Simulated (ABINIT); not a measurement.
CsH (Pm-3m), treated twice.

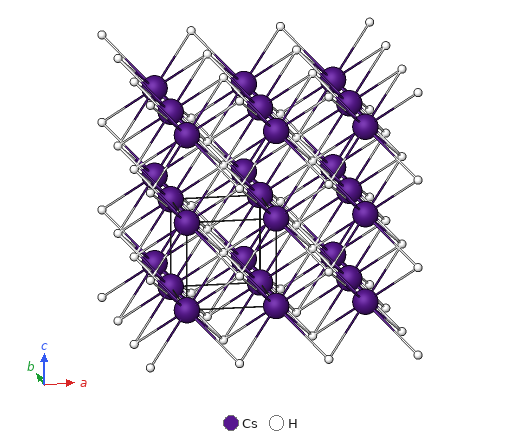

The structure (caesium purple, hydrogen white). 2×2×2 cells are drawn. Some periodic images of atoms are drawn too.

```
Cs H
1.0
     3.81841    0.00000    0.00000
     0.00000    3.81841    0.00000
     0.00000    0.00000    3.81841
Cs H
1 1
Cartesian
  0.0000 0.0000 0.0000
  1.9092 1.9092 1.9092
```

The cell and positions are those that the Materials Project relaxed with its own functionals (PBE, PBE+U or r2SCAN), kept fixed. Spin-orbit coupling is left out unless a run names it.

The first (ABINIT, G0W0 on LDA, norm-conserving files, 4×4×4 mesh, 27 bands, screening to 87.1 eV, Godby-Needs plasmon pole) moved the gap on the mesh from 2.30 eV to 4.23 eV.

What gap does the second give (ABINIT, self-consistent COHSEX on LDA, norm-conserving files, 4×4×4 mesh, 27 bands, screening to 87.1 eV, static, carried to self-consistency)?

5.66 eV, that is +1.43 eV from the first. The static self-energy lacks the factor Z, and iterating it weakens the screening, so it overshoots.

The 4×4×4 mesh is coarse for this cell, which bears on the long-range parts of exchange and screening.

In the updated screening the q = 0 part is built from Kohn-Sham bands under a rigid shift, the other q from the quasiparticle levels.

Measured cost of this study's runs, whether or not they are used above (ABINIT, LDA, CsH, 2 atoms, cutoff 31 Ha), all on 4 MPI ranks of Intel Xeon Platinum 8488C (Sapphire Rapids), shared host:

| run | k-mesh | bands | screening cutoff | frequencies | runs | wall time |
| --- | --- | --- | --- | --- | --- | --- |
| SCF | 6×6×6 | – | – | – | 1 | 5.6 s |
| states at fixed density | 4×4×4 | 31 | – | – | 1 | 7 s |
| screening | 4×4×4 | 27 | 3.2 Ha | plasmon pole | 1 | 4.2 s |
| G0W0 self-energy | 4×4×4 | 27 | 3.2 Ha | plasmon pole | 1 | 3.6 s |
| self-consistent COHSEX self-energy, one cycle | 4×4×4 | 27 | 3.2 Ha | – | 9 | 19 to 20 s each |
| screening, one cycle | 4×4×4 | 27 | 3.2 Ha | – | 16 | 2.4 to 3.9 s each |

Each time is that of one step. Some steps read the files of earlier runs, which need not all be listed here.

[Paths, hosts, dates, memory and timing lines, banners, echoed tables and standing remarks are left out of the program output.]

[Logs are printed without paths, hosts, clocks, repeated set-up lines and the standing remarks that a program may print on its own settings, such as how far it seeks lower states.]

[Runs of the session that timed out or met a known fault of the program may be left out.]

[Hosts, paths, dates, database ids (printed as entryN), source tags and the programs' standing remarks are cut or masked in the printed files.]

[G0W0 gaps are taken among the corrected bands and points alone; a level outside them can change the order at an edge.]

[Where the unnamed code stands beside ABINIT at settings called matched, ABINIT's density can come from a denser mesh and the files from another edition; pairs whose starting gaps differed by over 0.03 eV were left out, so agreement reads better than it is.]
